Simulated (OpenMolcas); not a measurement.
**Run report: Ni²⁺, multiconfigurational calculation**

- system: Ni²⁺, among 8 point charges of −1.6 e at 1.79 Å, cube (Oh), whose field is part of the energies.
- method: state-averaged CASSCF, active space 8 electrons in the shell 3d, basis ANO-RCC-VTZP, DKH2 scalar Hamiltonian, spin-orbit coupling by RASSI with atomic mean-field integrals (OpenMolcas)

**The input**
```
&GATEWAY
Coord
1

Ni 0.0 0.0 0.0
Basis=ANO-RCC-VTZP
Group=XYZ
NoMove
AngMom=0.0 0.0 0.0
AMFI
XField
4 Angstrom 0
1.033457 1.033457 1.033457 -1.600000
1.033457 1.033457 -1.033457 -1.600000
1.033457 -1.033457 1.033457 -1.600000
1.033457 -1.033457 -1.033457 -1.600000
&SEWARD
&RASSCF
FileOrb=start.orb
Symmetry=1
Spin=3
nActEl=8 0 0
Inactive=3 6
Ras2=5 0
CIRoot=10 10 1
SDav=10
CIMx=300
Iter=120 100
PrWF=0.3
OrbListing=Nothing
MaxOrb=0
SupSym
1
15 4 5 6 7 8 12 13 14 15 16 17 18 19 20 21
0
>>> COPY $Project.JobIph JOB001
&RASSCF
FileOrb=start.orb
Symmetry=1
Spin=1
nActEl=8 0 0
Inactive=3 6
Ras2=5 0
CIRoot=15 15 1
SDav=15
CIMx=300
Iter=120 100
PrWF=0.3
OrbListing=Nothing
MaxOrb=0
SupSym
1
15 4 5 6 7 8 12 13 14 15 16 17 18 19 20 21
0
>>> COPY $Project.JobIph JOB002
&RASSI
NrOfJobIphs=2 10 15
1 2 3 4 5 6 7 8 9 10
1 2 3 4 5 6 7 8 9 10 11 12 13 14 15
IphNames
JOB001
JOB002
EJob
SpinOrbit
DIPRint=1.0
SOCoupling=1000.0
Subsets=2
Property=9
'ANGMOM' 1 'ANGMOM' 2 'ANGMOM' 3 'MLTPL  1' 1 'MLTPL  1' 2 'MLTPL  1' 3
'AMFI' 1 'AMFI' 2 'AMFI' 3
SOProperty=3
'ANGMOM' 1 'ANGMOM' 2 'ANGMOM' 3
```

The file start.orb holds starting orbitals from an earlier step. A driver script formed the levels outside the program, from RASSI's spin-orbit matrix and the active-space energies, averaged over the components of each term or state.

Hardware: 1 thread of Arm Neoverse V2, 24 GiB of memory available, shared host.

Launched with:
```bash
OMP_NUM_THREADS=1 MOLCAS_MEM=1689 MOLCAS_PROJECT=a pymolcas a.inp > a.log  # once for each step of the input, in one work folder
```

**The program's output (extracts)**
```
--- SEWARD ---
Basis set label: NI.ANO-RCC...6S5P3D2F1G.

      Electronic valence basis set:
      ------------------
      Associated Effective Charge  28.000000 au
      Associated Actual Charge     28.000000 au
      Nuclear Model: Point charge

      Shell  nPrim  nBasis  Cartesian Spherical Contaminant
         s      21       6        X
         p      15       5        X
         d      10       3                 X
         f       6       2                 X
         g       4       1                 X
                  Relativistic Douglas-Kroll-Hess integrals:
                    - DKH order of Hamiltonian: 2
                    - DKH order of Properties : 0
                  Atomic mean-field integrals
--- RASSCF ---
Wave function specifications:
      -----------------------------

      Number of closed shell electrons          18
      Number of electrons in active shells       8
      Max number of holes in RAS1 space          0
      Max nr of electrons in RAS3 space          0
      Number of inactive orbitals                9
      Number of active orbitals                  5
      Number of secondary orbitals              45
      Spin quantum number                      1.0
      State symmetry                             1
Orbital specifications:
      -----------------------

      Symmetry species                           1   2
                                                ag  au
      Frozen orbitals                            0   0
      Inactive orbitals                          3   6
      Active orbitals                            5   0
      RAS1 orbitals                              0   0
      RAS2 orbitals                              5   0
      RAS3 orbitals                              0   0
      Secondary orbitals                        22  23
      Deleted orbitals                           0   0
      Number of basis functions                 30  29
      Number of CSFs                            10
      Number of root(s) required                10
      Iter CI   SX   CI       RASSCF       Energy    max ROT     max BLB   max BLB  Level Ln srch  Step   QN
          iter iter root      energy       change     param      element    value   shift minimum  type update
 Nr of preliminary CI iterations:   1
      Total energies have been shifted. Add                -1000.00 au
        1   1   11    0  -525.67407159    0.00E+00  -1.08E-01*   5  13 1  3.16E-01*  0.00   0.00    SX    NO
        2   1   12    0  -525.71553380   -4.15E-02*  8.62E-02    5  11 2  2.69E-01*  0.00   0.00    SX    NO
        3   1   11    0  -525.71786757   -2.33E-03*  7.41E-02    5  11 2 -2.42E-01*  0.00   0.00    SX    NO
        4   1   12    0  -525.72597210   -8.10E-03*  7.44E-02    6  12 2  2.30E-01*  0.00   0.00    SX    NO
        5   1   11    0  -525.72602909   -5.70E-05* -3.21E-02    5  11 2 -2.23E-01*  0.00   0.50    LS   YES
        6   1   11    0  -525.76675586   -4.07E-02* -7.17E-03    4  12 1  2.72E-02*  0.00   1.15    QN   YES
        7   1   10    0  -525.76752496   -7.69E-04* -9.11E-04    6  14 1 -2.96E-03*  0.00   0.90    QN   YES
        8   1    7    0  -525.76753497   -1.00E-05*  3.48E-05    4  12 1  1.02E-04*  0.00   1.00    QN   YES
        9   1    6    0  -525.76753499   -1.92E-08*  1.74E-05    4  12 1  2.87E-05   0.00   1.42    QN   YES
       10   1    3    0  -525.76753499   -1.96E-09  -1.40E-07    6   9 2  8.28E-07   0.00   1.00    QN   YES
      Convergence after 10 iterations
       11   1    3    0  -525.76753499   -1.59E-12  -1.40E-07    8  16 1 -1.76E-07   0.00   1.00    QN   YES
      Natural orbitals and occupation numbers for root  1
      sym 1:   1.113798   1.113798   1.886202   1.886202   2.000000
      Natural orbitals and occupation numbers for root  2
      sym 1:   1.938438   1.061562   1.061562   1.938438   2.000000
      Natural orbitals and occupation numbers for root  3
      sym 1:   1.075513   1.924487   2.000000   1.075513   1.924487
::    RASSCF root number  1 Total energy:  -1525.80825819
::    RASSCF root number  2 Total energy:  -1525.80825819
::    RASSCF root number  3 Total energy:  -1525.80825819
::    RASSCF root number  4 Total energy:  -1525.79004292
::    RASSCF root number  5 Total energy:  -1525.79004292
::    RASSCF root number  6 Total energy:  -1525.79004292
::    RASSCF root number  7 Total energy:  -1525.76736197
::    RASSCF root number  8 Total energy:  -1525.70436153
::    RASSCF root number  9 Total energy:  -1525.70436153
::    RASSCF root number 10 Total energy:  -1525.70436153
--- RASSCF ---
Wave function specifications:
      -----------------------------

      Number of closed shell electrons          18
      Number of electrons in active shells       8
      Max number of holes in RAS1 space          0
      Max nr of electrons in RAS3 space          0
      Number of inactive orbitals                9
      Number of active orbitals                  5
      Number of secondary orbitals              45
      Spin quantum number                      0.0
      State symmetry                             1
Orbital specifications:
      -----------------------

      Symmetry species                           1   2
                                                ag  au
      Frozen orbitals                            0   0
      Inactive orbitals                          3   6
      Active orbitals                            5   0
      RAS1 orbitals                              0   0
      RAS2 orbitals                              5   0
      RAS3 orbitals                              0   0
      Secondary orbitals                        22  23
      Deleted orbitals                           0   0
      Number of basis functions                 30  29
      Number of CSFs                            15
      Number of root(s) required                15
      Iter CI   SX   CI       RASSCF       Energy    max ROT     max BLB   max BLB  Level Ln srch  Step   QN
          iter iter root      energy       change     param      element    value   shift minimum  type update
 Nr of preliminary CI iterations:   1
      Total energies have been shifted. Add                -1000.00 au
        1   1    8    0  -525.68132833    0.00E+00  -4.83E-03    8  16 1 -9.43E-03*  0.00   0.00    SX    NO
        2   1   11    0  -525.68141830   -9.00E-05*  3.13E-03    6  12 2 -1.13E-02*  0.00   0.00    SX    NO
        3   1   11    0  -525.68141372    4.58E-06* -3.37E-03    6  12 2  1.02E-02*  0.00   0.00    SX    NO
        4   1   11    0  -525.68140655    7.18E-06*  3.45E-03    6  12 2 -1.09E-02*  0.00   0.00    SX    NO
        5   1   11    0  -525.68139972    6.82E-06*  2.48E-03    6  12 2  1.12E-02*  0.00   0.49    SX   YES
        6   1   10    0  -525.68149067   -9.09E-05* -7.17E-04    6  12 2 -4.58E-03*  0.00   0.71    QN   YES
        7   1    7    0  -525.68150897   -1.83E-05*  6.13E-06    6  12 2 -2.38E-05   0.00   1.01    QN   YES
        8   1    2    0  -525.68150897   -7.28E-10   1.13E-07    2  10 2  8.50E-07   0.00   1.00    QN   YES
      Convergence after  8 iterations
        9   1    2    0  -525.68150897   -9.09E-13   1.13E-07    8  21 1  2.10E-07   0.00   1.00    QN   YES
      Natural orbitals and occupation numbers for root  1
      sym 1:   1.358088   1.999999   1.641791   1.355580   1.644542
      Natural orbitals and occupation numbers for root  2
      sym 1:   1.356192   1.999997   1.643507   1.650165   1.350139
      Natural orbitals and occupation numbers for root  3
      sym 1:   1.357902   1.653656   1.999989   1.641550   1.346904
::    RASSCF root number  1 Total energy:  -1525.72701120
::    RASSCF root number  2 Total energy:  -1525.72701120
::    RASSCF root number  3 Total energy:  -1525.72701120
::    RASSCF root number  4 Total energy:  -1525.72149955
::    RASSCF root number  5 Total energy:  -1525.72149955
::    RASSCF root number  6 Total energy:  -1525.68369502
::    RASSCF root number  7 Total energy:  -1525.68369502
::    RASSCF root number  8 Total energy:  -1525.68369502
::    RASSCF root number  9 Total energy:  -1525.67559733
::    RASSCF root number 10 Total energy:  -1525.67559733
::    RASSCF root number 11 Total energy:  -1525.67559733
::    RASSCF root number 12 Total energy:  -1525.67266557
::    RASSCF root number 13 Total energy:  -1525.66979580
::    RASSCF root number 14 Total energy:  -1525.66979580
::    RASSCF root number 15 Total energy:  -1525.50846768
--- RASSI ---
SPIN-FREE ENERGIES:
  (Shifted by EMIN (a.u.) =      -1525.8082581895)

 SF State       Relative EMIN(au)   Rel lowest level(eV)    D:o, cm**(-1)      L_eff

     1             0.0000000000        0.0000000000              0.0000         3.0
     2             0.0000000000        0.0000000000              0.0000         3.0
     3             0.0000000000        0.0000000000              0.0000         3.0
     4             0.0182152700        0.4956627474           3997.7897         3.0
     5             0.0182152700        0.4956627474           3997.7897         3.0
     6             0.0182152700        0.4956627474           3997.7897         3.0
     7             0.0408962189        1.1128428085           8975.6826         3.0
    11             0.0812469873        2.2108431520          17831.6526         2.1
    12             0.0812469873        2.2108431520          17831.6526         2.1
    13             0.0812469873        2.2108431520          17831.6526         2.1
    14             0.0867586430        2.3608229439          19041.3212         2.4
    15             0.0867586430        2.3608229439          19041.3212         2.4
    10             0.1038966626        2.8271722150          22802.6817         1.0
     8             0.1038966626        2.8271722150          22802.6817         1.0
     9             0.1038966626        2.8271722150          22802.6817         1.0
    16             0.1245631725        3.3895365984          27338.4564         3.9
    17             0.1245631725        3.3895365984          27338.4564         3.9
    18             0.1245631725        3.3895365984          27338.4564         3.9
    19             0.1326608552        3.6098857718          29115.6923         4.0
    20             0.1326608552        3.6098857718          29115.6923         4.0
    21             0.1326608552        3.6098857718          29115.6923         4.0
    22             0.1355926151        3.6896630219          29759.1392         4.0
    23             0.1384623885        3.7677535349          30388.9817         3.7
    24             0.1384623885        3.7677535349          30388.9817         3.7
    25             0.2997905075        8.1577152927          65796.4111         0.1
     Dipole printing threshold changed to   1.00000000E+00
Eigenvalues of complex Hamiltonian:
   -----------------------------------
  (Shifted by EMIN (a.u.) =      -1525.8082581895)

 SO State       Relative EMIN(au)   Rel lowest level(eV)    D:o, cm**(-1)     J-value

     1            -0.0046007185        0.0000000000              0.0000         3.2
     2            -0.0027407261        0.0506129722            408.2212         3.4
     3            -0.0027407261        0.0506129722            408.2212         3.4
     4            -0.0027407261        0.0506129722            408.2212         2.0
     5             0.0005987338        0.1414843065           1141.1479         2.5
     6             0.0005987338        0.1414843065           1141.1479         2.8
     7             0.0016807562        0.1709276351           1378.6244         2.4
     8             0.0016807562        0.1709276351           1378.6244         2.4
     9             0.0016807562        0.1709276351           1378.6244         2.4
    10             0.0178485155        0.6108747786           4927.0374         2.5
    11             0.0178485155        0.6108747786           4927.0374         2.7
    12             0.0178485155        0.6108747786           4927.0374         2.5
    13             0.0184550954        0.6273806587           5060.1663         2.5
    14             0.0184550954        0.6273806587           5060.1663         2.5
    15             0.0184550954        0.6273806587           5060.1663         2.6
    16             0.0187937693        0.6365964448           5134.4966         2.2
    17             0.0187937693        0.6365964448           5134.4966         2.3
    18             0.0197559255        0.6627780474           5345.6655         2.4
    19             0.0414959102        1.2543531686          10117.0406         2.4
    20             0.0414959102        1.2543531686          10117.0406         2.4
    21             0.0414959102        1.2543531686          10117.0406         2.4
    22             0.0808870934        2.3262418704          18762.4060         1.9
    23             0.0808870934        2.3262418704          18762.4060         1.9
    24             0.0808870934        2.3262418704          18762.4060         1.2
    25             0.0858444418        2.4611381928          19850.4182         2.1
    26             0.0858444418        2.4611381928          19850.4182         1.5
    27             0.1031448790        2.9319070713          23647.4253         1.6
    28             0.1031448790        2.9319070713          23647.4253         1.4
    29             0.1031448790        2.9319070713          23647.4253         1.8
    30             0.1034613351        2.9405182788          23716.8794         1.1
    31             0.1034613351        2.9405182788          23716.8794         2.0
    32             0.1053908105        2.9930219798          24140.3503         0.8
    33             0.1053908105        2.9930219798          24140.3503         0.7
    34             0.1053908105        2.9930219798          24140.3503         0.9
    35             0.1065988224        3.0258936595          24405.4783         0.1
    36             0.1246952324        3.5183220604          28377.1812         3.1
    37             0.1246952324        3.5183220604          28377.1812         3.0
    38             0.1246952324        3.5183220604          28377.1812         3.3
    39             0.1327335324        3.7370553468          30141.3841         1.6
    40             0.1327335324        3.7370553468          30141.3841         3.7
    41             0.1327335324        3.7370553468          30141.3841         3.8
Weights of the five most important spin-orbit-free states for each spin-orbit state.

 SO State  Total energy (au)           Spin-free states, spin, and weights
 -------------------------------------------------------------------------------------------------------
    1        -0.004601       1 1.0  0.3332    3 1.0  0.3332    2 1.0  0.3332   22 0.0  0.0005   10 1.0  0.0000
    2        -0.002741       3 1.0  0.4852    2 1.0  0.4254    1 1.0  0.0680    6 1.0  0.0097    5 1.0  0.0091
    3        -0.002741       1 1.0  0.4269    3 1.0  0.3714    2 1.0  0.1802    6 1.0  0.0104    4 1.0  0.0089
    4        -0.002741       1 1.0  0.4837    2 1.0  0.3730    3 1.0  0.1219    5 1.0  0.0101    4 1.0  0.0099
    5         0.000599       3 1.0  0.5323    2 1.0  0.2412    1 1.0  0.1433    4 1.0  0.0387    5 1.0  0.0378
    6         0.000599       1 1.0  0.4679    2 1.0  0.3700    3 1.0  0.0789    6 1.0  0.0493    5 1.0  0.0167
    7         0.001681       3 1.0  0.4757    1 1.0  0.2533    2 1.0  0.2417    6 1.0  0.0116    5 1.0  0.0083
    8         0.001681       3 1.0  0.4703    2 1.0  0.2641    1 1.0  0.2364    6 1.0  0.0122    5 1.0  0.0081
    9         0.001681       1 1.0  0.4811    2 1.0  0.4649    3 1.0  0.0248    4 1.0  0.0123    5 1.0  0.0115
   10         0.017849       6 1.0  0.4656    5 1.0  0.4249    4 1.0  0.0883    2 1.0  0.0098    3 1.0  0.0097
   11         0.017849       4 1.0  0.4960    5 1.0  0.4706    6 1.0  0.0121    1 1.0  0.0105    2 1.0  0.0065
   12         0.017849       6 1.0  0.5010    4 1.0  0.3945    5 1.0  0.0832    1 1.0  0.0090    3 1.0  0.0073
```

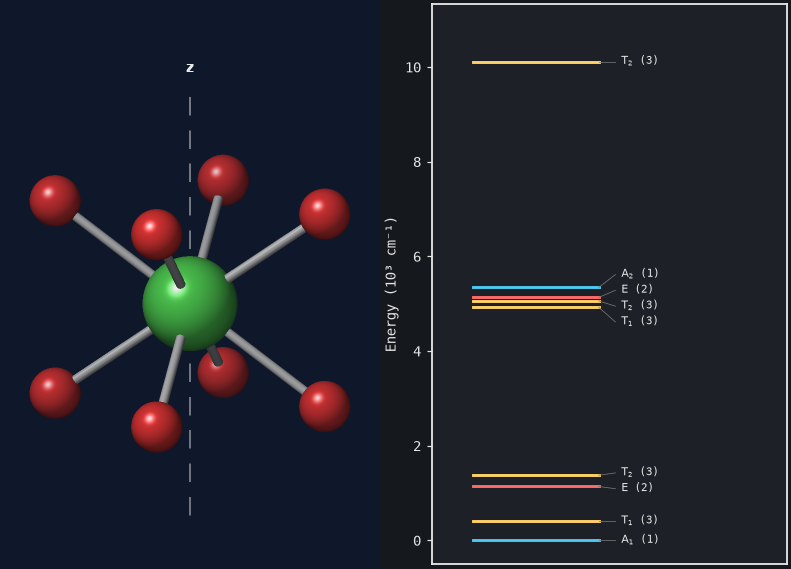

**Figure 1.** Ni²⁺ (3d⁸) among 8 point charges of −1.6 e at 1.79 Å, arranged as: cube (Oh), with its levels. Labels give the representation in O, Td, D4 or D3 as the site allows (double group for half-integer spin) where it could be assigned and, in brackets, the degeneracy; spin-free states, where drawn, share the zero of the spin-orbit levels. The ground level is A₁, non-degenerate, 100 % from states of spin multiplicity 3. The next level lies at 408 cm⁻¹ (T₁).

**Summary**

- outcome: converged
- energy of the lowest spin-free term: −1525.80826 hartree
- energy of the lowest spin-orbit level: −1525.81286 hartree
- largest spread among components of a term: 0.0 cm⁻¹
- wall time: 5 s

**Remarks**

Without dynamic correlation the splittings between terms come out too large, often by 20 to 50 %. Limits: point charges lack covalency, field too small at true ligand charges.
